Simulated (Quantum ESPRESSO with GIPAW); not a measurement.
# ¹⁹F powder pattern of Cs₂KYF₆ at rest

Cs₂KYF₆, cubic, space group Fm3̄m (No. 225). GIPAW with PBEsol, as programmed for Quantum ESPRESSO, gave the shielding tensors, after the atoms had been relaxed in the given cell. Shifts (zero: CFCl₃) follow from the shieldings by a line fitted to 14 measured values of other solids, which scatter about it by 7.1 ppm. The plot shows what the F site would give in a powder that doesn't spin, from the shielding tensor alone; couplings to other nuclei are left out, and 4.3 ppm of broadening is added. The tensor is scaled by the slope of the line, as the shift is.

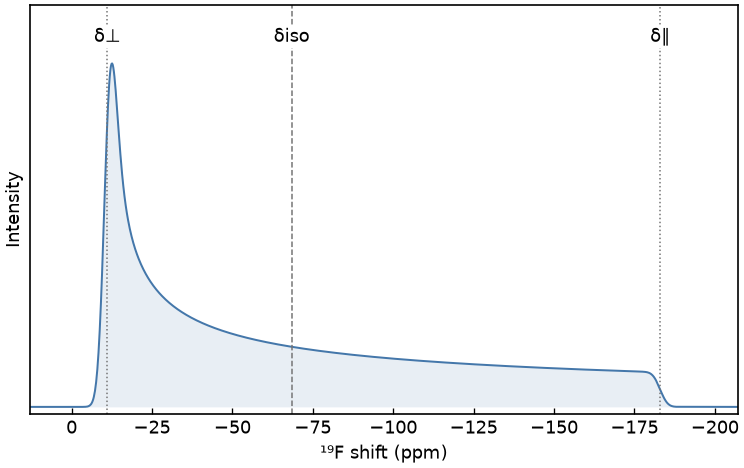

Each F atom has one Y, one K and four Cs at 2.16 to 3.35 Å. Two of the three principal shifts coincide, so the pattern has one high edge at δ⊥ = −11.1 ppm, where the field lies across the unique axis, and runs out at δ∥ = −183.0 ppm, where it lies along it. Far more crystallites have the axis across the field than along it, which is why the edge at δ⊥ is the high one. The span is 171.9 ppm and the skew 1.00. Fast spinning at the magic angle would gather all this into one line at the mean, −68.4 ppm.

Values given without a source come from calculations.

Measured cost of this study's runs, whether or not they are used above (PBEsol, Cs2KYF6, 10 atoms, k-mesh 3×3×3, cutoff 55 Ry), all on 4 MPI ranks of Arm Neoverse V1, shared host:

| program | run | wall time |
| --- | --- | --- |
| Quantum ESPRESSO | SCF | 37 s |
| Quantum ESPRESSO's gipaw.x | NMR shieldings | 3.9 min |

Each time is that of one step. Some steps read the files of earlier runs, which need not all be listed here.

[This study's Quantum ESPRESSO runs used a patched development version (8.0dev).]
